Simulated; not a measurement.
# Single-point calculation, with input and output: Cs2PtH6

Cs2PtH6 (Fm-3m, 9 atoms in the cell), computed with DFT PBE, scalar-relativistic, plane waves, PAW, no spin polarisation.

The structure derives from a Materials Project entry. Figures and captions count atoms from 1; the log counts them from 0 in places.

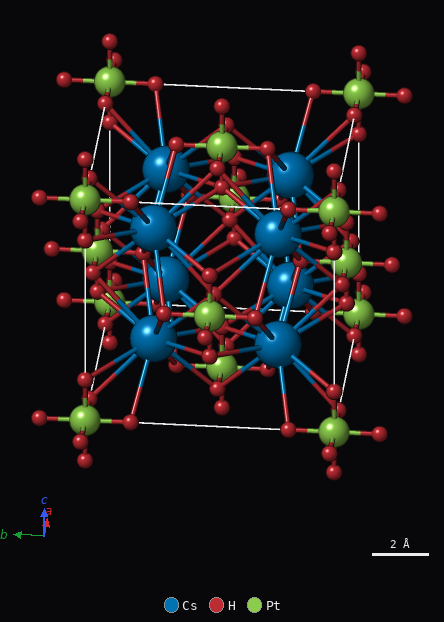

**Figure 1.** The input geometry (ball-and-stick view of the cell 4 times as large as that of the calculation, set on its symmetry axes, seen at an oblique angle; bonded neighbours outside the cell are drawn too).

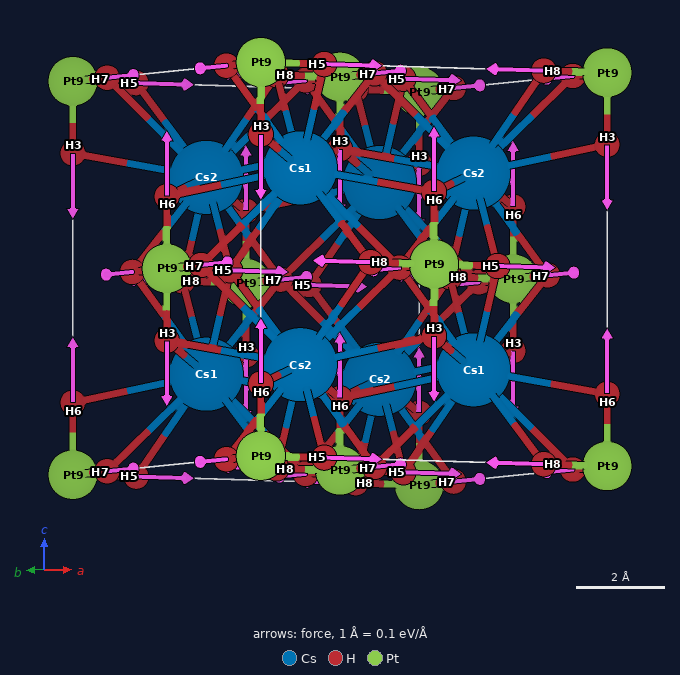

**Figure 2.** Forces on the atoms as pink arrows (ball-and-stick view of the cell 4 times as large as that of the calculation, set on its symmetry axes, seen at an oblique angle; atoms are numbered from 1 in the order of the input). The largest act on all 6 H atoms (0.15 eV/Å). The geometry is not a stationary point of this energy.

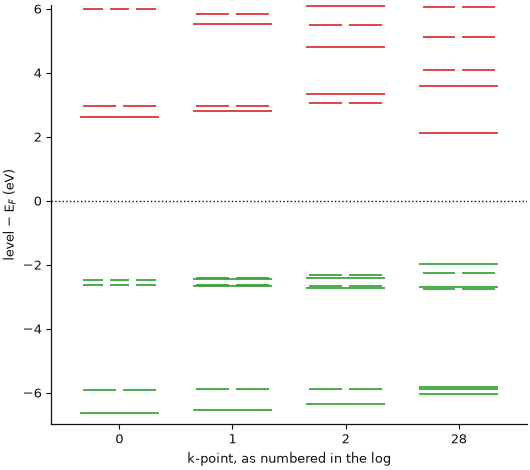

**Figure 3.** Kohn–Sham levels near the Fermi level (dotted) at the few k-points that the log prints; levels within 0.02 eV of each other stand side by side. Among these points the highest filled and lowest empty levels are 4.09 eV apart; the gap on the full mesh, 3.94 eV, has an edge at a point that isn't printed.

These pictures come from the run below.

## Input file
```yaml
crystal:
  lattice:
    - [0.0, 4.4861747, 4.4861747]
    - [4.4861747, 0.0, 4.4861747]
    - [4.4861747, 4.4861747, 0.0]
  atoms:
    - { symbol: Cs, position: [0.75, 0.75, 0.75] }
    - { symbol: Cs, position: [0.25, 0.25, 0.25] }
    - { symbol: H, position: [0.81686177, 0.81686177, 0.18313823] }
    - { symbol: H, position: [0.18313823, 0.81686177, 0.18313823] }
    - { symbol: H, position: [0.81686177, 0.18313823, 0.18313823] }
    - { symbol: H, position: [0.18313823, 0.18313823, 0.81686177] }
    - { symbol: H, position: [0.81686177, 0.18313823, 0.81686177] }
    - { symbol: H, position: [0.18313823, 0.81686177, 0.81686177] }
    - { symbol: Pt, position: [0.0, 0.0, 0.0] }
basis:
  ecutwfc: 500
  fft_grid_basis: typed
kpoints:
  mp_grid: { grid: [8, 8, 8] }
hamiltonian:
  xc: pbe
  pseudopotentials: { kind: paw }
scf:
  occupations: { method: gaussian, width: 0.05 }
  n_extra_bands: 9
output:
  forces: true
  stress: false
  eigenvalues: true
  bader: false
  write_density: false
  volumetric_format: npy
  band_densities:
    - { e_range: [-2.57, -1.96] }
    - { e_range: [1.96, 2.57] }
    - { e_range: [-2.78, -1.94] }
    - { e_range: [-6.66, -5.72] }
    - { e_range: [-9.02, -8.11] }
    - { e_range: [-21.6, -21.46] }
  dos:
    e_range: [-30, 8]
    de: 0.02
    method: { smearing: { sigma: 0.03, scheme: gaussian } }
    projected: { site_lists: { Cs: [Cs], H: [H], Pt: [Pt] } }
checkpoint:
  read: start.run
  write: ck
  compress: false
  write_wavefunctions: false
  write_every: 100000
```

Run as:
```bash
dft run input.yaml --threads 2 --pin off --max-ram 4096MiB --backend cpu --events-out ev --progress --plain --runs-dir out
```

## Log
```
scf.n_extra_bands = 9 over 21 filled bands (N_el = 42.0): the run solves 30 bands
Engine: dft, x86_64-unknown-linux-gnu
Pseudopotentials: kind: paw
Pseudopotential: Cs, paw, valence charge 9, recommended cutoff 420 eV (normal), Cs.paw
Pseudopotential: H, paw, valence charge 1, recommended cutoff 420 eV (normal), H.paw
Pseudopotential: Pt, paw, valence charge 18, recommended cutoff 420 eV (normal), Pt.paw
Functional definition: PBE
  parameter kappa = 0.804
  parameter beta = 0.06672455060314922
  exchange = pbe_x(kappa = kappa, mu = beta*pi^2/3)
  correlation = pbe_c(beta = beta)
Crystal: 9 atoms, lattice volume = 180.575 Å³
Basis set: ecut = 500 eV, 4621 PW (Γ), exchange–correlation on 96×96×96 points (8 copies of the dense FFT grid, shifted against one another)
Bands: 30, of which v1, the nominal top of the filled ones, is band 21 counted from 1 (20 counted from 0)
Symmetry: 48 space group operations
Space group: Fm-3m (ITA 225), of the structure as read, at distance tolerance 5.7e-5 Å
k-points: 29 of 512
Non-local potential: Cs, projectors of the file, l = 0: 3, l = 1: 2, l = 2: 2, l = 3: 2
Non-local potential: H, projectors of the file, l = 0: 2, l = 1: 1
Non-local potential: Pt, projectors of the file, l = 0: 3, l = 1: 2, l = 2: 2, l = 3: 1
PAW form: soft (Blöchl's): semilocal exchange-correlation on the pseudo side does not see the compensation charge
PAW one-centre angular grid: Cs, 194 points (default); XC on 64 Gauss nodes
PAW one-centre angular grid: H, 110 points (default); XC on 64 Gauss nodes
PAW one-centre angular grid: Pt, 590 points (default); XC on 64 Gauss nodes
Initial density: read from a saved state, or passed on in memory by an earlier SCF of this step, an earlier step, the calling program or the single point that the run made first
Stability of the state it starts from, as read at its close in the unpolarized treatment: not read negative (Ritz values of 1 − χ₀K, real part plus size of imaginary part, from 0.95 to 1.5, by its mixing steps under the symmetry group of the SCF that read it)
Initial wavefunctions: pseudopotential atomic-orbital guess
Functional: x = pbe(κ = 0.804, μ = 0.2195149727645171), c = pbe(β = 0.06672455060314922)
iter 1 solved again at ethr=3.48e-7 eV; its pass at ethr=3.10e-3 eV (dr2=1.46e-4 eV) is discarded
SCF iter   1: F=—  HF=-23963.373802 eV  |F-HF|=—  |Δ(HF+E_count)|=         —  Δρ=3.24e-6  dr2=4.70e-8  ethr=3.48e-7  ⟨swp⟩=3.1  Hψ=6682  notcnv=0
eigensolver tolerance schedule: the retry pair's looser diagonalisation over-reported the residual by 3111.15 of it (diagonalisation noise at 0.54 of the residual, at the tolerance the schedule requests for it); recorded, not acted on — ethr = c·dr2/N_el stays at c = 1.0e-1
preconditioner: auto → Resta (q_TF=auto, 2.140 Å⁻¹)  ε∞=3.2  [insulator: Δε(μ)=3.937 eV  Ē_g=10.304 eV  σ=0.050 eV  W_gap=1.00  n_scr=26 (ndim 8)  ℏωp=15.1 eV  f_vac=0.142  D(μ)=0.00/eV (n_scr^D=0)  ε∞_Penn≈3.2]
SCF iter   2: F=—  HF=-23963.373710 eV  |F-HF|=—  |Δ(HF+E_count)|=   9.20e-5  Δρ=2.13e-6  dr2=2.18e-8  ethr=1.12e-10  ⟨swp⟩=8.8  Hψ=4061  notcnv=0
SCF iter   3: F=-23963.373710 eV  HF=-23963.373710 eV  |F-HF|=1.91e-9  |Δ(HF+E_count)|=   2.16e-8  Δρ=1.62e-6  dr2=8.10e-9  ethr=5.18e-11  ⟨swp⟩=2.0  Hψ=2742  notcnv=0
SCF 1 converged in 3 iterations: F = -23963.373710 eV  dr2 = 8.10e-9
  greatest PAW one-centre occupation: 1.000 electrons in one spin orbital (limit 2), on the Pt atom at site 8 (counted from 0), in its partial waves of l = 0
SCF converged after 3 iterations
Free energy (F): -23963.373710 eV
Harris-Foulkes:  -23963.373710 eV  (|F-HF|=1.91e-9)
Internal energy: -23963.373710 eV  (E = F + TS)
E sigma→0 (E₀):  -23963.373710 eV
Fermi energy:    4.046493 eV
--- Per-component energies (eV) ---
  E_band       = -596.941339
  E_kinetic    = 1003.104802
  E_local      = -4476.145274  (includes V_loc(G=0)·N_el)
  E_nonlocal   = 262.891394
  E_hartree    = 1786.715854
  E_xc         = -666.907935
  E_vxc        = -628.689588  (∫ρ·V_xc dr)
  E_paw        = -19588.568672  (= ΣΔE_a)
  E_vpaw       = -331.536607  (= ΣTr[D̂ρ^β])
  E_aug_tail   = -0.002260  (compensation charges beyond the density's cutoff)
  E_ewald      = -2284.461619
  E_smearing   = -0.000000  (= −TS)
  E_closure    = 0.000000  (closes the sum)
  Σ components = -23963.373710   (vs F -23963.373710, Δ=0.00e0)
--- Forces (eV/Å), atoms counted from 1 ---
  atom   1  Cs    -0.00000000     0.00000000    -0.00000000
  atom   2  Cs    -0.00000000     0.00000000     0.00000000
  atom   3  H     -0.00000000     0.00000000    -0.15280569
  atom   4  H     -0.00000000     0.15280569     0.00000000
  atom   5  H      0.15280569     0.00000000     0.00000000
  atom   6  H     -0.00000000    -0.00000000     0.15280569
  atom   7  H      0.00000000    -0.15280569     0.00000000
  atom   8  H     -0.15280569    -0.00000000    -0.00000000
  atom   9  Pt     0.00000000     0.00000000    -0.00000000
  max |Σ_I F_I| component: 5.55e-17 eV/Å
--- Band table (eV; the first three rows and the last of 29) ---
  k-point 0: bands = ["-94.5345", "-48.7130", "-48.7130", "-48.7130", "-17.5261", "-17.4422", "-4.5235", "-4.5235", "-4.5235", "-4.1908", "-4.1908", "-4.1908", "-2.5878", "-1.8534", "-1.8534", "1.4215", "1.4215", "1.4215", "1.5830", "1.5830", "1.5830", "6.6681", "7.0001", "7.0001", "10.0302", "10.0302", "10.0302", "11.0830", "11.0830", "11.4724"]
  k-point 1: bands = ["-94.5345", "-48.7130", "-48.7130", "-48.7130", "-17.5227", "-17.4452", "-4.5230", "-4.5141", "-4.5141", "-4.2584", "-4.2085", "-4.2085", "-2.4928", "-1.8488", "-1.8488", "1.3864", "1.4118", "1.4118", "1.6032", "1.6279", "1.6279", "6.8671", "7.0254", "7.0254", "9.5778", "9.8939", "9.8939", "10.9067", "10.9794", "10.9794"]
  k-point 2: bands = ["-94.5345", "-48.7130", "-48.7130", "-48.7130", "-17.5131", "-17.4539", "-4.5401", "-4.4866", "-4.4866", "-4.3774", "-4.2558", "-4.2558", "-2.2908", "-1.8385", "-1.8385", "1.3362", "1.3981", "1.3981", "1.6290", "1.7296", "1.7296", "7.0941", "7.0941", "7.3717", "8.8670", "9.5423", "9.5423", "10.1495", "10.3041", "10.3041"]
  k-point 28: bands = ["-94.5345", "-48.7130", "-48.7130", "-48.7130", "-17.4823", "-17.4823", "-4.8957", "-4.6912", "-4.4004", "-4.4004", "-4.1265", "-4.1120", "-2.0048", "-1.8219", "-1.7793", "1.3060", "1.3060", "1.3647", "1.7855", "1.7855", "2.0701", "6.1593", "7.6494", "8.1324", "8.1324", "9.1611", "9.1611", "10.0950", "10.0950", "10.4530"]
--- Band densities, each state counted as filled ---
  window                                       electrons  max residual (eV)  cut levels
  e_range: [-2.57, -1.96]                       5.941406             2.1e-6           0
  e_range: [1.96, 2.57]                         1.183594             1.6e-4           0
  e_range: [-2.78, -1.94]                      12.000000             2.3e-6           0
  e_range: [-6.66, -5.72]                       6.000000             2.0e-6           0
  e_range: [-9.02, -8.11]                      12.000000             8.8e-7           0
  e_range: [-21.6, -21.46]                      4.000000             1.1e-6           0
```

## Summary

| quantity | value |
| --- | --- |
| outcome | converged |
| space group (tolerance 0.01 Å) | Fm-3m (225) |
| electrons treated | 42 |
| free energy | −23963.3737 eV |
| Fermi energy | 4.046 eV |
| gap on the k-point mesh | 3.94 eV |
| largest force (length of the vector) | 0.153 eV/Å |
| hardware | 2 threads of Intel Xeon @ 2.70GHz, 189 GiB of memory available, shared host |
| wall time | 8.4 s (CPU time 16 s) |
| peak memory | 0.59 GiB |

## Notes

Spin–orbit coupling is left out, which matters for Pt.
